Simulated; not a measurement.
# O_N (0) in a 54-atom cell of AlN (F-43m)

Aim: the structure, spin and electronic states of O_N in AlN (F-43m) with charge 0. The model is a cell of 54 host atoms with 1 N taken out and 1 O put in.

Main program and level: unnamed code; plane-wave PAW DFT, r2SCAN; relaxation and single points of a defect supercell.

## 1. The structure

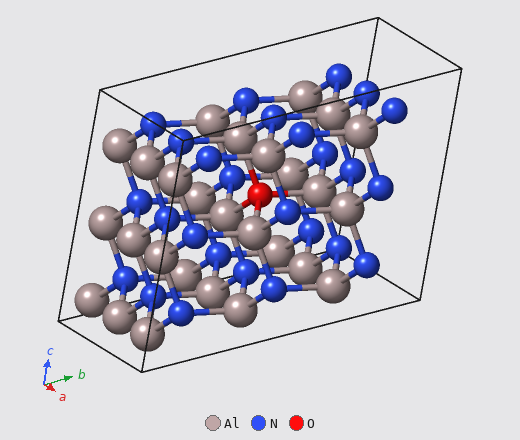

Start, viewed slightly off an axis; aluminium light grey, nitrogen blue, oxygen red.

The cell holds 54 atoms: 27 Al, 26 N and 1 O. Its edges and angles: a = 9.269 Å, b = 9.269 Å, c = 9.269 Å, α = 60.0°, β = 60.0°, γ = 60.0°. It derives from AlN (space group F-43m). Nearest the centre at fractional (0.417, 0.417, 0.417): O28 at 0.00 Å, Al29 at 1.89 Å, Al33 at 1.89 Å, Al45 at 1.89 Å, Al27 at 1.89 Å, N44 at 3.09 Å, N34 at 3.09 Å, N32 at 3.09 Å.

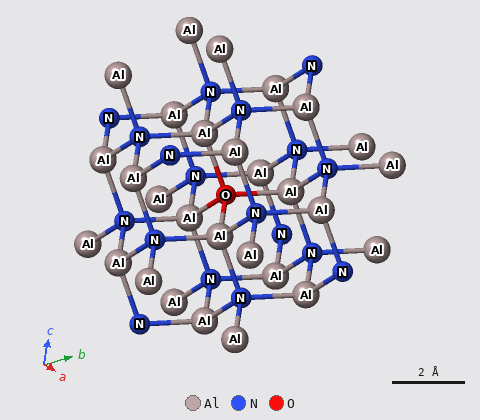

The atoms within 5 Å of the centre.

Coordinates:

```xyz
54
Lattice="0.0000 6.5542 6.5542 6.5542 0.0000 6.5542 6.5542 6.5542 0.0000" Properties=species:S:1:pos:R:3 pbc="T T T"
Al    0.0000    0.0000    0.0000
N     1.0924    1.0924    1.0924
Al    2.1847    2.1847    0.0000
N     3.2771    3.2771    1.0924
Al    4.3695    4.3695    0.0000
N     5.4618    5.4618    1.0924
Al    2.1847    0.0000    2.1847
N     3.2771    1.0924    3.2771
Al    4.3695    2.1847    2.1847
N     5.4618    3.2771    3.2771
Al    6.5542    4.3695    2.1847
N     7.6466    5.4618    3.2771
Al    4.3695    0.0000    4.3695
N     5.4618    1.0924    5.4618
Al    6.5542    2.1847    4.3695
N     7.6466    3.2771    5.4618
Al    8.7389    4.3695    4.3695
N     9.8313    5.4618    5.4618
Al    0.0000    2.1847    2.1847
N     1.0924    3.2771    3.2771
Al    2.1847    4.3695    2.1847
N     3.2771    5.4618    3.2771
Al    4.3695    6.5542    2.1847
N     5.4618    7.6466    3.2771
Al    2.1847    2.1847    4.3695
N     3.2771    3.2771    5.4618
Al    4.3695    4.3695    4.3695
O     5.4618    5.4618    5.4618
Al    6.5542    6.5542    4.3695
N     7.6466    7.6466    5.4618
Al    4.3695    2.1847    6.5542
N     5.4618    3.2771    7.6466
Al    6.5542    4.3695    6.5542
N     7.6466    5.4618    7.6466
Al    8.7389    6.5542    6.5542
N     9.8313    7.6466    7.6466
Al    0.0000    4.3695    4.3695
N     1.0924    5.4618    5.4618
Al    2.1847    6.5542    4.3695
N     3.2771    7.6466    5.4618
Al    4.3695    8.7389    4.3695
N     5.4618    9.8313    5.4618
Al    2.1847    4.3695    6.5542
N     3.2771    5.4618    7.6466
Al    4.3695    6.5542    6.5542
N     5.4618    7.6466    7.6466
Al    6.5542    8.7389    6.5542
N     7.6466    9.8313    7.6466
Al    4.3695    4.3695    8.7389
N     5.4618    5.4618    9.8313
Al    6.5542    6.5542    8.7389
N     7.6466    7.6466    9.8313
Al    8.7389    8.7389    8.7389
N     9.8313    9.8313    9.8313
```

Screening for the image-charge correction: ε∞ = 4.64, ε0 = 8.51, computed on the host (DFPT, PBEsol, on the r2SCAN cell), and a cell off the functional's own equilibrium shifts the ionic part.

The cell's shortest repeat is 9.3 Å.

The run is spin-polarised, with the moment locked to 1 μB.

## 2. Relaxation, r2SCAN

Random displacements of about 0.05 Å break the site symmetry at the start, so that the relaxation can reach a distorted minimum if there is one. Forces are taken at one point at (¼, ¼, ¼). The electron count is odd, so at least one spin is unpaired; this run locks the moment at 1 μB.

q0_M1.relax/input.yaml reads:

```yaml
crystal:
  lattice:
    - [0.0, 2.18472995, 2.18472995]
    - [2.18472995, 0.0, 2.18472995]
    - [2.18472995, 2.18472995, 0.0]
  atoms:
    - { symbol: Al, position: [0.0, 0.0, 0.0] }
    - { symbol: "N", position: [0.25, 0.25, 0.25] }
  supercell: [3, 3, 3]
  defects: [{ substitution: { at: 27, symbol: O } }]
basis:
  ecutwfc: 500
  xc_grid: 2
hamiltonian:
  xc: r2scan
  pseudopotentials: { kind: paw, paw: { folder: soft_1 } }
kpoints:
  mp_grid: { grid: [1, 1, 1], shift: [0.25, 0.25, 0.25] }
magnetization:
  spin_polarized: true
  initial_magnetization: 1
  spin_locking: { lock_magnetization: hard }
scf:
  occupations: { method: fixed }
  max_iter: 80
output:
  forces: true
  charged_corrections: { epsilon: 4.64, static_epsilon: 8.51 }
relax:
  f_tol: 0.02
  max_steps: 80
  random_displacement: { amplitude: 0.05, seed: 6787 }
checkpoint:
  write: "../q0_M1.relax.run"
  compress: false
  write_wavefunctions: true
  write_every: 100000
```

Started as:

```bash
$ dft run input.yaml --threads 4 --pin off --max-ram 7536MiB --backend cpu --events-out ev --progress --plain --runs-dir out
```

Numbers of over 12 decimals in the logs are rounded to 6 here.

The program printed:

```text
[... repeated set-up lines and file paths are left out, and long positions are rounded to six places ...]
Warning: This run holds its total moment fixed (magnetization.spin_locking.lock_magnetization: hard) and mixes its density by anderson or broyden (scf.mixing.algorithm, typed or taken by auto). [...]
Engine: dft, aarch64-unknown-linux-gnu
Pseudopotentials: kind: paw
Pseudopotential: Al, paw, valence charge 3, recommended cutoff 500 eV (meta_gga), soft_1/Al.paw
Pseudopotential: N, paw, valence charge 5, recommended cutoff 500 eV (meta_gga), soft_1/N.paw
Pseudopotential: O, paw, valence charge 6, recommended cutoff 500 eV (meta_gga), soft_1/O.paw
Functional definition: r2SCAN
  parameter k0 = 0.174
  parameter k1 = 0.065
  parameter a1 = 4.9479
  exchange = r2scan_x(k0 = k0, k1 = k1, a1 = a1)
  correlation = r2scan_c
Crystal: 54 atoms, lattice volume = 563.102 Å³
Basis set: ecut = 500 eV, 14331 PW (Γ), exchange–correlation on 144×144×144 points (8 copies of the dense FFT grid, shifted against one another)
Bands: 163, of which v1, the nominal top of the filled ones, is band 109 counted from 1 (108 counted from 0)
Symmetry: 1 space group operations
k-points: 1
Non-local potential: Al, projectors of the file, l = 0: 2, l = 1: 2, l = 2: 1
Non-local potential: N, projectors of the file, l = 0: 2, l = 1: 2, l = 2: 1
Non-local potential: O, projectors of the file, l = 0: 2, l = 1: 2, l = 2: 1
PAW form: soft (Blöchl's): semilocal exchange-correlation on the pseudo side does not see the compensation charge
PAW frozen core: Al, regenerated for the run's functional (the file was generated under x = pbe(κ = 0.804, μ = 0.219515), c = pbe(β = 0.066725))
PAW frozen core: N, regenerated for the run's functional (the file was generated under x = pbe(κ = 0.804, μ = 0.219515), c = pbe(β = 0.066725))
PAW frozen core: O, regenerated for the run's functional (the file was generated under x = pbe(κ = 0.804, μ = 0.219515), c = pbe(β = 0.066725))
PAW one-centre angular grid: Al, 302 points (default); XC on 160 Gauss nodes
PAW one-centre angular grid: N, 302 points (default); XC on 160 Gauss nodes
PAW one-centre angular grid: O, 302 points (default); XC on 160 Gauss nodes
Initial density: superposition of atomic densities (chi_scale 0.1, normalization cell, long waves kept (reshape's long-wave potential 0.17 eV rms))
Starting moments: Σ|m| = 1 μB on 54 of 54 sites
Initial wavefunctions: pseudopotential atomic-orbital guess
Functional: x = r2scan, c = r2scan; τ floored in thin density (d = 2e-4 eV/Å³)
SCF iter   1: F=—  HF=-25276.357550 eV  |F-HF|=—  |Δ(HF+E_count)|=         —  Δρ=6.89e-2 (↑6.86e-2 ↓6.89e-2)  dr2=1.37e2  dr2_τ=3.75e0  dr2_m=3.18e-3  M=1.000 μB ∫|m|=1.001 μB  β_m=1.20  ethr=3.10e-3  ⟨swp⟩=5.0  Hψ=1066  notcnv=0  defer=102
preconditioner: auto → Resta (q_TF=auto, 2.327 Å⁻¹)  ε∞=3.2  [insulator: Δε(μ)=0.775 eV  Ē_g=15.391 eV  n_scr=112 (ndim 8)  ℏωp=23.1 eV  f_vac=0.000  ε∞_Penn≈3.2]
spin=Collinear: Resta preconditioning applied to the charge; magnetization (m = ρ↑ − ρ↓) channel mixes plain (no charge-response kernel on spin).
SCF iter   2: F=—  HF=-25249.090147 eV  |F-HF|=—  |Δ(HF+E_count)|=    2.73e1  Δρ=3.52e-2 (↑3.52e-2 ↓3.52e-2)  dr2=3.67e1  dr2_τ=3.00e-1  dr2_m=2.18e-3  M=1.000 μB ∫|m|=1.058 μB  β_m=1.20  ethr=3.10e-3  ⟨swp⟩=3.0  Hψ=577  notcnv=0  defer=102  κ⁻¹=1.0e0(r=1)
SCF iter   3: F=—  HF=-25244.644080 eV  |F-HF|=—  |Δ(HF+E_count)|=    4.45e0  Δρ=1.82e-2 (↑1.82e-2 ↓1.78e-2)  dr2=4.51e0  dr2_τ=4.89e-2  dr2_m=3.26e-3  M=1.000 μB ∫|m|=1.103 μB  β_m=1.20  ethr=3.10e-3  ⟨swp⟩=3.0  Hψ=515  notcnv=0  defer=104  κ⁻¹=5.9e-2(r=2)
SCF iter   4: F=—  HF=-25245.106510 eV  |F-HF|=—  |Δ(HF+E_count)|=   4.62e-1  Δρ=1.21e-2 (↑1.21e-2 ↓1.20e-2)  dr2=1.75e0  dr2_τ=2.35e-2  dr2_m=9.21e-4  M=1.000 μB ∫|m|=1.114 μB  β_m=1.20  ethr=2.08e-3  ⟨swp⟩=2.0  Hψ=348  notcnv=0  defer=104  κ⁻¹=6.1e-3(r=3)
SCF iter   5: F=—  HF=-25245.224133 eV  |F-HF|=—  |Δ(HF+E_count)|=   1.18e-1  Δρ=2.23e-3 (↑1.64e-3 ↓2.23e-3)  dr2=7.89e-2  dr2_τ=1.58e-3  dr2_m=1.60e-3  M=1.000 μB ∫|m|=1.121 μB  β_m=1.20  ethr=8.05e-4  ⟨swp⟩=2.5  Hψ=429  notcnv=0  defer=104  κ⁻¹=2.8e-4(r=4)
SCF iter   6: F=—  HF=-25245.244308 eV  |F-HF|=—  |Δ(HF+E_count)|=   2.02e-2  Δρ=8.72e-4 (↑8.72e-4 ↓8.47e-4)  dr2=1.51e-2  dr2_τ=1.75e-4  dr2_m=4.50e-4  M=1.000 μB ∫|m|=1.094 μB  β_m=1.20  ethr=3.64e-5  ⟨swp⟩=2.5  Hψ=514  notcnv=0  defer=104  κ⁻¹=6.9e-5(r=5)
SCF iter   7: F=—  HF=-25245.246267 eV  |F-HF|=—  |Δ(HF+E_count)|=   1.96e-3  Δρ=6.60e-4 (↑6.60e-4 ↓6.27e-4)  dr2=8.04e-3  dr2_τ=8.18e-5  dr2_m=6.67e-5  M=1.000 μB ∫|m|=1.096 μB  β_m=1.20  ethr=6.94e-6  ⟨swp⟩=2.5  Hψ=479  notcnv=0  defer=105  κ⁻¹=1.7e-5(r=6)
SCF iter   8: F=—  HF=-25245.246292 eV  |F-HF|=—  |Δ(HF+E_count)|=   2.44e-5  Δρ=3.12e-4 (↑3.11e-4 ↓3.12e-4)  dr2=1.50e-3  dr2_τ=2.02e-5  dr2_m=3.08e-5  M=1.000 μB ∫|m|=1.094 μB  β_m=1.20  ethr=3.70e-6  ⟨swp⟩=2.5  Hψ=399  notcnv=0  defer=105  κ⁻¹=7.7e-6(r=7)
SCF iter   9: F=—  HF=-25245.246960 eV  |F-HF|=—  |Δ(HF+E_count)|=   6.69e-4  Δρ=1.55e-4 (↑1.55e-4 ↓1.30e-4)  dr2=4.34e-4  dr2_τ=3.42e-6  dr2_m=2.11e-5  M=1.000 μB ∫|m|=1.093 μB  β_m=1.20  ethr=6.93e-7  ⟨swp⟩=2.5  Hψ=476  notcnv=0  defer=105  κ⁻¹=2.3e-6(r=8)
SCF iter  10: F=—  HF=-25245.247097 eV  |F-HF|=—  |Δ(HF+E_count)|=   1.37e-4  Δρ=1.02e-4 (↑1.02e-4 ↓8.46e-5)  dr2=2.23e-4  dr2_τ=1.14e-6  dr2_m=8.15e-6  M=1.000 μB ∫|m|=1.094 μB  β_m=1.20  ethr=2.00e-7  ⟨swp⟩=2.0  Hψ=353  notcnv=0  defer=105  κ⁻¹=1.4e-6(r=8)
SCF iter  11: F=—  HF=-25245.247145 eV  |F-HF|=—  |Δ(HF+E_count)|=   4.76e-5  Δρ=3.01e-5 (↑2.90e-5 ↓3.01e-5)  dr2=1.80e-5  dr2_τ=2.23e-7  dr2_m=3.22e-7  M=1.000 μB ∫|m|=1.094 μB  β_m=1.20  ethr=1.03e-7  ⟨swp⟩=2.0  Hψ=420  notcnv=0  defer=105  κ⁻¹=2.9e-6(r=8)
SCF iter  12: F=—  HF=-25245.247148 eV  |F-HF|=—  |Δ(HF+E_count)|=   3.02e-6  Δρ=1.73e-5 (↑1.73e-5 ↓1.67e-5)  dr2=5.08e-6  dr2_τ=7.32e-8  dr2_m=4.07e-8  M=1.000 μB ∫|m|=1.094 μB  β_m=1.20  ethr=4.61e-9  ⟨swp⟩=3.5  Hψ=769  notcnv=0  κ⁻¹=1.5e-6(r=8)
SCF iter  13: F=—  HF=-25245.247147 eV  |F-HF|=—  |Δ(HF+E_count)|=   5.88e-7  Δρ=8.33e-6 (↑8.33e-6 ↓8.03e-6)  dr2=7.81e-7  dr2_τ=1.94e-8  dr2_m=2.43e-8  M=1.000 μB ∫|m|=1.094 μB  β_m=1.20  ethr=2.34e-9  ⟨swp⟩=3.5  Hψ=715  notcnv=0  κ⁻¹=5.8e-6(r=8)
SCF iter  14: F=-25245.247148 eV  HF=-25245.247148 eV  |F-HF|=1.76e-8  |Δ(HF+E_count)|=   1.09e-7  Δρ=4.06e-6 (↑4.05e-6 ↓4.06e-6)  dr2=1.65e-7  dr2_τ=4.15e-9  dr2_m=3.41e-9  M=1.000 μB ∫|m|=1.094 μB  ethr=3.60e-10  ⟨swp⟩=2.5  Hψ=552  notcnv=0
SCF 1 converged in 14 iterations: F = -25245.247148 eV  dr2 = 1.65e-7
[...]
relax step   3: F+E_penalty+E_count = -25246.57847333 eV  Δ(F+E_penalty+E_count) = -2.647e-1 eV  max|allowed force component| = 8.440e-1 eV/Å  Δτ_max = 0.1500 Å  (8 SCF iters, dr2 threshold 7.82e-5 eV, accepted)
relax step   4: F+E_penalty+E_count = -25246.81761708 eV  Δ(F+E_penalty+E_count) = -2.391e-1 eV  max|allowed force component| = 3.099e-1 eV/Å  Δτ_max = 0.1124 Å  (8 SCF iters, dr2 threshold 1.00e-4 eV, accepted)
relax step   5: F+E_penalty+E_count = -25246.83412670 eV  Δ(F+E_penalty+E_count) = -1.651e-2 eV  max|allowed force component| = 1.545e-1 eV/Å  Δτ_max = 0.0131 Å  (7 SCF iters, dr2 threshold 1.30e-5 eV, accepted)
relax step   6: F+E_penalty+E_count = -25246.83607520 eV  Δ(F+E_penalty+E_count) = -1.949e-3 eV  max|allowed force component| = 5.441e-2 eV/Å  Δτ_max = 0.0079 Å  (6 SCF iters, dr2 threshold 3.22e-6 eV, accepted)
SCF iter   1: F=—  HF=-25246.836680 eV  |F-HF|=—  |Δ(HF+E_count)|=         —  Δρ=6.48e-5 (↑6.48e-5 ↓6.13e-5)  dr2=8.69e-5  dr2_τ=1.33e-4  dr2_m=1.18e-6  M=1.000 μB ∫|m|=1.099 μB  β_m=1.20  ethr=3.47e-7  ⟨swp⟩=4.5  Hψ=648  notcnv=0  defer=105
SCF iter   2: F=—  HF=-25246.836453 eV  |F-HF|=—  |Δ(HF+E_count)|=   2.27e-4  Δρ=4.43e-5 (↑4.38e-5 ↓4.43e-5)  dr2=4.38e-5  dr2_τ=2.65e-7  dr2_m=2.36e-8  M=1.000 μB ∫|m|=1.099 μB  β_m=1.20  ethr=4.00e-8  ⟨swp⟩=2.0  Hψ=519  notcnv=0  defer=101  κ⁻¹=1.0e0(r=1)
SCF iter   3: F=—  HF=-25246.836446 eV  |F-HF|=—  |Δ(HF+E_count)|=   7.02e-6  Δρ=2.25e-5 (↑2.25e-5 ↓2.21e-5)  dr2=1.03e-5  dr2_τ=9.06e-8  dr2_m=1.67e-8  M=1.000 μB ∫|m|=1.099 μB  β_m=1.20  ethr=2.02e-8  ⟨swp⟩=2.0  Hψ=402  notcnv=0  defer=101  κ⁻¹=8.8e-2(r=2)
SCF iter   4: F=—  HF=-25246.836445 eV  |F-HF|=—  |Δ(HF+E_count)|=   6.09e-7  Δρ=8.70e-6 (↑8.60e-6 ↓8.70e-6)  dr2=1.28e-6  dr2_τ=1.61e-8  dr2_m=1.90e-9  M=1.000 μB ∫|m|=1.099 μB  β_m=1.20  ethr=4.74e-9  ⟨swp⟩=2.0  Hψ=436  notcnv=0  defer=101  κ⁻¹=2.9e-3(r=3)
SCF iter   5: F=—  HF=-25246.836445 eV  |F-HF|=—  |Δ(HF+E_count)|=   1.28e-7  Δρ=3.55e-6 (↑3.47e-6 ↓3.55e-6)  dr2=2.08e-7  dr2_τ=2.17e-9  dr2_m=1.11e-9  M=1.000 μB ∫|m|=1.099 μB  β_m=1.20  ethr=5.90e-10  ⟨swp⟩=2.0  Hψ=435  notcnv=0  defer=101  κ⁻¹=4.5e-4(r=4)
SCF iter   6: F=—  HF=-25246.836445 eV  |F-HF|=—  |Δ(HF+E_count)|=   2.60e-8  Δρ=1.67e-6 (↑1.64e-6 ↓1.67e-6)  dr2=4.75e-8  dr2_τ=4.61e-10  dr2_m=3.55e-10  M=1.000 μB ∫|m|=1.099 μB  β_m=1.20  ethr=4.61e-11  ⟨swp⟩=3.5  Hψ=769  notcnv=0  κ⁻¹=1.8e-4(r=5)
SCF iter   7: F=-25246.836445 eV  HF=-25246.836445 eV  |F-HF|=1.56e-9  |Δ(HF+E_count)|=   1.02e-8  Δρ=5.21e-7 (↑4.96e-7 ↓5.21e-7)  dr2=4.32e-9  dr2_τ=6.28e-11  dr2_m=9.39e-11  M=1.000 μB ∫|m|=1.099 μB  ethr=2.19e-11  ⟨swp⟩=3.0  Hψ=698  notcnv=0
SCF 7 converged in 7 iterations: F = -25246.836445 eV  dr2 = 4.32e-9
relax step   7: F+E_penalty+E_count = -25246.83644527 eV  Δ(F+E_penalty+E_count) = -3.701e-4 eV  max|allowed force component| = 1.311e-2 eV/Å  Δτ_max = 0.0032 Å  (7 SCF iters, accepted)
NSCF: frozen V_eff on 1 k-points
the band table was solved once a step of the walk had ended and its energy, with any forces and stress, was formed, with the checks that follow a solve (1920 applications of the Hamiltonian). They found nothing against the state; [...]
iter 1 solved again at ethr=2.00e-12 eV; its pass at ethr=3.10e-3 eV (dr2=4.34e-9 eV) is discarded
SCF iter   1: F=—  HF=-25246.836445 eV  |F-HF|=—  |Δ(HF+E_count)|=         —  Δρ=5.21e-7 (↑4.96e-7 ↓5.21e-7)  dr2=4.33e-9  dr2_τ=6.28e-11  dr2_m=9.38e-11  M=1.000 μB ∫|m|=1.099 μB  β_m=1.20  ethr=2.00e-12  ⟨swp⟩=1.5  Hψ=1013  notcnv=0
SCF iter   2: F=-25246.836445 eV  HF=-25246.836445 eV  |F-HF|=8.73e-10  |Δ(HF+E_count)|=   1.23e-9  Δρ=3.70e-7 (↑3.69e-7 ↓3.70e-7)  dr2=2.40e-9  dr2_τ=2.85e-11  dr2_m=3.56e-12  M=1.000 μB ∫|m|=1.099 μB  ethr=1.99e-12  ⟨swp⟩=2.5  Hψ=532  notcnv=0
SCF 8 converged in 2 iterations: F = -25246.836445 eV  dr2 = 2.40e-9
NSCF: frozen V_eff on 1 k-points
the band table was solved once a step of the walk had ended and its energy, with any forces and stress, was formed, with the checks that follow a solve (1273 applications of the Hamiltonian). They found nothing against the state; [...]
SCF converged after 2 iterations
Stability not checked: this state was not tested for a lower state beside it, because the mixer in use, unlike msr1, does not test its closes by its own steps (another_mixer; see scf.mixing.algorithm and scf.lower_state_search)
Magnetization: 1.0000 μB (109.0000 up, 108.0000 down)
Absolute magnetization: 1.1020 μB (∫|ρ↑−ρ↓|, with the PAW one-centre terms)
Spin contamination: 0.0040 ħ² per cell (⟨S²⟩ above its minimum at these occupations)
Per-site moments (μB) at R_I (Å): [(0.00164246, 0.771017), (-0.000354077, 0.779246), (0.000206278, 0.779246), [... 51 left out ...]
Free energy (F): -25246.836445 eV
Harris-Foulkes:  -25246.836445 eV  (|F-HF|=8.73e-10)
Internal energy: -25246.836445 eV  (E = F + TS)
E sigma→0 (E₀):  -25246.836445 eV
Fermi energy:    10.568523 (↑ 10.568523, ↓ 6.741098) eV
--- Per-component energies (eV) ---
  E_band       = 302.405940
  E_kinetic    = 4308.327083
  E_local      = -5862.166988  (includes V_loc(G=0)·N_el)
  E_nonlocal   = 1192.352166
  E_hartree    = 2191.365372
  E_xc         = -2611.926193
  E_vxc        = -3201.774294  (∫ρ·V_xc dr)
  E_paw        = -16369.838320  (= ΣΔE_a)
  E_vpaw       = -688.709302  (= ΣTr[D̂ρ^β])
  E_aug_tail   = 0.000097  (compensation charges beyond the density's cutoff)
  E_vtau       = 171.646517  (kinetic-family band-sum trace: ∫τ·v_τ [+ j·A + Jᵃ·Aᵃ] dr)
  E_ewald      = -8092.526117
  E_core_change = -2.423545  (= ΣΔE_core)
  E_smearing   = -0.000000  (= −TS)
  E_closure    = 0.000000  (closes the sum)
  Σ components = -25246.836445   (vs F -25246.836445, Δ=0.00e0)
--- Forces (eV/Å), atoms counted from 1 ---
  atom   1  Al     0.00262831     0.00054051    -0.00245296
  atom   2  N     -0.00195662     0.00312963     0.00264799
  [... 13 atoms left out ...]
  atom  16  N     -0.00038174     0.00125197    -0.00066876
  [... 10 atoms left out ...]
  atom  27  Al    -0.00499602    -0.00424584    -0.00392559
  atom  28  O      0.00352940     0.00224087     0.01291617
  atom  29  Al     0.00051070     0.00101559     0.00094727
  atom  30  N      0.00197286     0.00267253    -0.00140589
  [... 1 atom left out ...]
  atom  32  N     -0.00027386    -0.00412466     0.00278434
  atom  33  Al    -0.00552285     0.00596730    -0.00720505
  atom  34  N      0.00276577    -0.00285990     0.00448065
  [... 10 atoms left out ...]
  atom  45  Al     0.00378789    -0.00810296    -0.00951176
  atom  46  N     -0.00170983     0.00574750     0.00750836
  [... 8 atoms left out ...]
  max |Σ_I F_I| component: 1.02e-2 eV/Å
--- Band table (eV) ---
  k-point 0 ↑: bands = ["-13.2785", "-8.8344", "-8.1310", "-7.7966", [... 155 left out ...] "17.8668", "18.5135", "18.6580", "18.7327"]
  k-point 0 ↓: bands = ["-13.1917", "-8.8172", "-8.1126", "-7.7798", [... 155 left out ...] "17.8879", "18.5724", "18.7459", "18.7953"]
--- Relaxed structure (7 steps of the walk, 7 accepted, 0 SCFs on fresh bases) ---
  F+E_penalty+E_count = -25246.83644527 eV   max|allowed force component| = 1.311e-2 eV/Å
  atoms:
    - { symbol: Al, position: [0.000701, -0.000371, -0.001171] }
    - { symbol: N, position: [0.084420, 0.083378, 0.083110] }
    [... 13 atoms left out ...]
    - { symbol: N, position: [0.086010, 0.747950, 0.416554] }
    [... 10 atoms left out ...]
    - { symbol: Al, position: [0.326643, 0.325615, 0.345317] }
    - { symbol: O, position: [0.426329, 0.425314, 0.407212] }
    - { symbol: Al, position: [0.326336, 0.325310, 0.668507] }
    - { symbol: N, position: [0.415755, 0.414742, 0.746435] }
    [... 1 atom left out ...]
    - { symbol: N, position: [0.418132, 0.748650, 0.083824] }
    - { symbol: Al, position: [0.333374, 0.675157, 0.328906] }
    - { symbol: N, position: [0.417903, 0.748661, 0.416729] }
    [... 10 atoms left out ...]
    - { symbol: Al, position: [0.676176, 0.332333, 0.328931] }
    - { symbol: N, position: [0.749672, 0.416849, 0.416742] }
    [... 8 atoms left out ...]
```

It took 2.3 min on 4 threads of Arm Neoverse V1, shared host; peak memory 1.8 GiB; 9 min of CPU time.

(Continued in part 2 of 2.)

[Logs are printed without paths, hosts, clocks, repeated set-up lines and the standing remarks that a program may print on its own settings, such as how far it seeks lower states.]

[Hosts, paths, dates, database ids (printed as entryN), source tags and the programs' standing remarks are cut or masked in the printed files.]

[A defect's name tells the site on which it was built; relaxed atoms can leave that site.]

[For some hosts the program warned that the k-mesh of the response run may be too coarse for force constants and the static dielectric constant; such warnings are not shown here.]
